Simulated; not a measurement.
# G0W0 on several functionals: CaTiO3 (I4/mcm), part 2 of 2

One-shot GW is not self-consistent; how far does the start matter for CaTiO3 (I4/mcm)?

G0W0 on several functionals, plane waves, PAW. Known limits of the many-body steps: not at the basis limit.

So far. Step 2 (G0W0 on LDA): The gap on the mesh goes from 1.86 eV to 3.60 eV, a correction of +1.74 eV. Between the two edge states, bare exchange in place of the xc potential would open the gap by 12.63 eV, and correlation takes back 10.89 eV.

In doubt: masses and optical values from hybrid runs of this build are listed as unsure (steps 3, 4), which bears on the screening that GW takes from such a start.

### Step 3. G0W0 on HSE06

The same correction from a different start measures what one shot leaves open.

This step: G0W0 on HSE06, plane waves, PAW.

input.yaml reads:

```yaml
crystal:
  lattice:
    - [-2.7492, 2.7492, 3.8914]
    - [2.7492, -2.7492, 3.8914]
    - [2.7492, 2.7492, -3.8914]
  atoms:
    - { symbol: Ca, position: [0.75, 0.25, 0.5] }
    - { symbol: Ca, position: [0.25, 0.75, 0.5] }
    - { symbol: Ti, position: [0.0, 0.0, 0.0] }
    - { symbol: Ti, position: [0.5, 0.5, 0.0] }
    - { symbol: O, position: [0.25, 0.25, 0.0] }
    - { symbol: O, position: [0.75, 0.75, 0.0] }
    - { symbol: O, position: [0.7284, 0.2284, 0.9568] }
    - { symbol: O, position: [0.2284, 0.2716, 0.5] }
    - { symbol: O, position: [0.2716, 0.7716, 0.0432] }
    - { symbol: O, position: [0.7716, 0.7284, 0.5] }
kpoints:
  mp_grid: { grid: [4, 4, 4] }
hamiltonian:
  xc: hse06
scf:
  occupations: { method: fixed }
gw:
  n_empty_bands: 755
  ecut_chi: 200.0
  qp_bands: [v3, c3]
  qp_kpoints: band_edges
  screening: { model: contour_deformation }
```

Command:

```console
dft run input.yaml --threads 3 --pin off --max-ram 64512MiB --backend cuda --events-out ev --progress --plain --runs-dir out --devices 1 --max-vram 24GiB  # rebuilt from the run's record
```

Numbers of over 12 decimals in the logs are rounded to 6 here.

What it wrote:

```text
GPUs: using 1 of 1 available (devices: 1).
[...]
davidson cushion auto → on  (no smearing: the cushion is to keep the highest requested band from converging to the state above it; pin scf.eigensolver.cushion to override)
[...]
GPU FFT provider: cuFFT
GPU libraries: cuBLAS 13.8.2, cuFFT 12.4.0, cuSOLVER 12.3.4
Crystal: 10 atoms, lattice volume = 117.646 Å³
Basis set: ecut = 420 eV, 2277 PW (Γ)
Bands: 50, of which v1, the nominal top of the filled ones, is band 40 counted from 1 (39 counted from 0)
Symmetry: 16 space group operations
[...]
k-points: 13 of 64
[...]
GPU buffer pool allocated for 64000 grid points (all kernels)
[...]
SCF iter   1: F=—  HF=-12053.772237 eV  |F-HF|=—  |Δ(HF+E_count)|=         —  Δρ=1.88e-3  dr2=2.23e-3  ethr=1.77e-3  ⟨swp⟩=12.1  Hψ=3166  notcnv=0
[...]
SCF iter   3: F=-12053.774693 eV  HF=-12053.774573 eV  |F-HF|=1.20e-4  |Δ(HF+E_count)|=   4.95e-4  Δρ=5.86e-4  dr2=1.50e-4  ethr=1.80e-7  ⟨swp⟩=3.1  Hψ=3241  notcnv=0
SCF 1 stopped early in 3 iterations: F = -12053.774693 eV  dr2 = 1.50e-4
[...]
GPU FFT provider: cuFFT
GPU libraries: cuBLAS 13.8.2, cuFFT 12.4.0, cuSOLVER 12.3.4
[...]
GPU buffer pool allocated for 64000 grid points (all kernels)
[...]
Frozen-core exchange: fock
[...]
Internal energy: -12053.541293 eV  (E = F + TS)
E sigma→0 (E₀):  -12053.541293 eV
Fermi energy:    7.998743 eV
[...]
--- Band table (eV; the first three rows and the last of 13) ---
  k-point 0: bands = [... 36 lower, 7.5441, 7.8666, 7.9987, 7.9987, 11.4122, 11.4122, 11.4258, 13.6324, ... 1 higher]
  k-point 1: bands = [... 36 lower, 7.2891, 7.3155, 7.3272, 7.9791, 11.4902, 12.4896, 12.5136, 13.6061, ... 1 higher]
  k-point 2: bands = [... 36 lower, 6.1809, 7.2169, 7.2361, 7.9436, 11.5762, 13.3823, 13.4235, 13.4383, ... 1 higher]
  k-point 12: bands = [... 36 lower, 6.0626, 7.2703, 7.2703, 7.8718, 11.6055, 13.3744, 13.3744, 13.5957, ... 1 higher]
  guard bands above this table: 5 of the run's 50 bands. The solve was not asked for them (output.publish_guard_bands: true or output.eigenvalues: true publishes all)
[...]
0    38      7.8666   -25.7988     3.9845   -21.8407  0.7588     7.8930     7.8930  root
     0    39      7.9987   -26.0023     3.9702   -22.0664  0.7593     8.0330     8.0330  root
     0    40      7.9987   -26.0023     3.9702   -22.0664  0.7593     8.0330     8.0330  root
     0    41     11.4122   -12.0838    -6.1271   -18.7559  0.7771    11.9607    11.9572  root
     0    42     11.4122   -12.0838    -6.1271   -18.7559  0.7771    11.9607    11.9572  root
     0    43     11.4258   -12.0473    -6.1681   -18.7612  0.7768    11.9752    11.9716  root
     1    38      7.3155   -26.1416     3.8631   -22.2865  0.7649     7.3235     7.3235  root
     1    39      7.3272   -26.1008     3.8471   -22.2609  0.7650     7.3344     7.3344  root
[...]
12    40      7.8718   -25.8725     4.0066   -21.8940  0.7584     7.8998     7.8998  root
    12    41     11.6055   -12.3960    -6.3824   -19.3157  0.7706    12.1464    12.1428  root
    12    42     13.3744   -14.2058    -6.6615   -21.4073  0.7395    13.9192    13.9144  root
    12    43     13.3744   -14.2058    -6.6615   -21.4073  0.7395    13.9192    13.9144  root
[key lines of the parts left out:]
Free energy (F): -12053.541293 eV
```

It took 99 s on 1 × NVIDIA H100 80GB HBM3 (shared by 3 runs) with 3 threads of AMD EPYC 7R13 (Zen 3), shared host; peak memory 3.2 GiB; 2.4 min of CPU time.

Numbers from this step:

* bands summed: 795
* RPA ε∞ on this mesh (eigenvalues): 4.353, 4.353, 4.374
* plane waves in the screening matrix: 749
* q-points in the mesh: 64
* G0W0 gap on the mesh: 3.924 eV
* k of the valence top: 0, 0, 0
* k of the conduction bottom: 0, 0, 0
* starting gap on the mesh: 3.413 eV
* Z at the valence top: 0.7593
* Z at the conduction bottom: 0.7771
* least direct G0W0 gap on the computed points: 3.924 eV

Against the run with 4×4×4 mesh, 755 empty bands, screening to 200 eV on LDA, the gap moves by +0.32 eV, while the start moved by +1.55 eV.

### Step 4. G0W0 on PBE0

This step: G0W0 on PBE0, plane waves, PAW.

Edit input.yaml of step 3 so:

```diff
@@ -19,3 +19,3 @@
 hamiltonian:
-  xc: hse06
+  xc: pbe0
 scf:
```

What it wrote:

```text
GPUs: using 1 of 1 available (devices: 1).
[...]
GPU FFT provider: cuFFT
GPU libraries: cuBLAS 13.8.2, cuFFT 12.4.0, cuSOLVER 12.3.4
Crystal: 10 atoms, lattice volume = 117.646 Å³
Basis set: ecut = 420 eV, 2277 PW (Γ)
Bands: 50, of which v1, the nominal top of the filled ones, is band 40 counted from 1 (39 counted from 0)
Symmetry: 16 space group operations
[...]
k-points: 13 of 64
[...]
1    38      6.9333   -26.1531     3.7264   -22.6783  0.7785     7.1843     7.1849  root
     1    39      6.9453   -26.1125     3.7109   -22.6526  0.7786     7.1956     7.1962  root
[...]
12    40      7.4720   -25.8783     3.8598   -22.3049  0.7725     7.7574     7.7583  root
    12    41     11.9586   -12.3811    -6.2270   -18.9279  0.7839    12.2795    12.2784  root
    12    42     13.7565   -14.1937    -6.4805   -20.9978  0.7558    14.0815    14.0801  root
    12    43     13.7565   -14.1937    -6.4805   -20.9978  0.7558    14.0815    14.0801  root
[key lines of the parts left out:]
Free energy (F): -12055.047712 eV
Fermi energy:    7.604088 eV
```

Run time: 1.7 min. Hardware: 1 × NVIDIA H100 80GB HBM3 (shared by 3 runs) with 3 threads; peak memory 3.2 GiB; 2.5 min of CPU time.

This step gave:

| Item | Value |
| --- | --- |
| bands summed | 795 |
| RPA ε∞ on this mesh (eigenvalues) | 4.046, 4.046, 4.065 |
| plane waves in the screening matrix | 749 |
| G0W0 gap on the mesh | 4.193 eV |
| k of the valence top | 0, 0, 0 |
| k of the conduction bottom | 0, 0, 0 |
| starting gap on the mesh | 4.159 eV |
| least direct G0W0 gap on the computed points | 4.193 eV |

Against the run with 4×4×4 mesh, 755 empty bands, screening to 200 eV on HSE06, the gap moves by +0.27 eV, while the start moved by +0.75 eV.

### Step 5. Side by side

All on the 4×4×4 mesh with 755 empty bands and screening to 200 eV. Times are wall times on 1 × NVIDIA H100 80GB HBM3 (shared by 3 runs) with 3 threads of AMD EPYC 7R13 (Zen 3), shared host, good to a factor of about two.

```
start  starting gap (eV)  shift (eV)  G0W0 gap (eV)  RPA ε∞ (harmonic mean)  Z (valence, conduction)     time
  LDA               1.86       +1.74           3.60                    6.40               0.71, 0.74     28 s
HSE06               3.41       +0.51           3.92                    4.36               0.76, 0.78     99 s
 PBE0               4.16       +0.03           4.19                    4.05               0.77, 0.79  1.7 min
```

The parts of the quasiparticle energy at the two band edges (eV; QP = start + Σx + Σc − Vxc):

```
  run               edge  start      Σx     Σc     Vxc     Z     QP
  LDA        valence top   8.58  -25.72   4.26  -21.07  0.71   8.19
  LDA  conduction bottom  10.44  -12.76  -6.63  -20.74  0.74  11.79
HSE06        valence top   8.00  -26.00   3.97  -22.07  0.76   8.03
HSE06  conduction bottom  11.41  -12.08  -6.13  -18.76  0.78  11.96
 PBE0        valence top   7.60  -26.01   3.83  -22.47  0.77   7.89
 PBE0  conduction bottom  11.76  -12.06  -5.98  -18.37  0.79  12.09
```

For a hybrid start, Vxc holds its share of exact exchange.

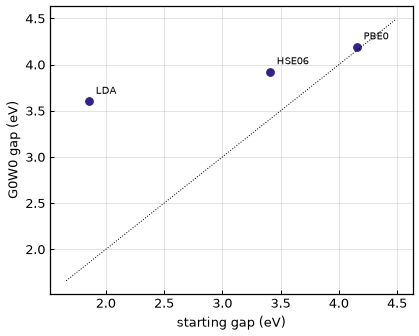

G0W0 gap against starting gap; on the dotted line the correction would vanish.

### Step 6. Outcome

| Item | Value |
| --- | --- |
| G0W0@LDA | 3.60 eV (start 1.86 eV) |
| G0W0@HSE06 | 3.92 eV (start 3.41 eV) |
| G0W0@PBE0 | 4.19 eV (start 4.16 eV) |
| known limits | not at the basis limit |

In words: The starting gaps span 2.30 eV and the G0W0 gaps 0.59 eV. Between LDA and PBE0, 0.59 eV of the 2.30 eV survives, 26 %. PBE0 screens less than LDA (ε∞ 4.05 against 6.40). Of the 0.59 eV by which its G0W0 gap is higher, the correlation part gives +1.08 eV, and exchange with the one-particle terms, which follow the orbitals, −0.49 eV. The smallest correction, +0.03 eV, is on PBE0, the start nearest to reproducing itself. Bands and cutoff are finite, so the gap is not at the basis limit. The miss can reach some tenths of an eV and take either sign; the mesh is an error of its own.

[Paths, hosts, dates, memory and timing lines, banners, echoed tables and standing remarks are left out of the program output.]

[Logs are printed without paths, hosts, clocks, repeated set-up lines and the standing remarks that a program may print on its own settings, such as how far it seeks lower states.]

[Runs of the session that timed out or met a known fault of the program may be left out.]

[Cells called generated may have been cut or substituted from an entry of the Crystallography Open Database or the Materials Project.]

[Hosts, paths, dates, database ids (printed as entryN), source tags and the programs' standing remarks are cut or masked in the printed files.]
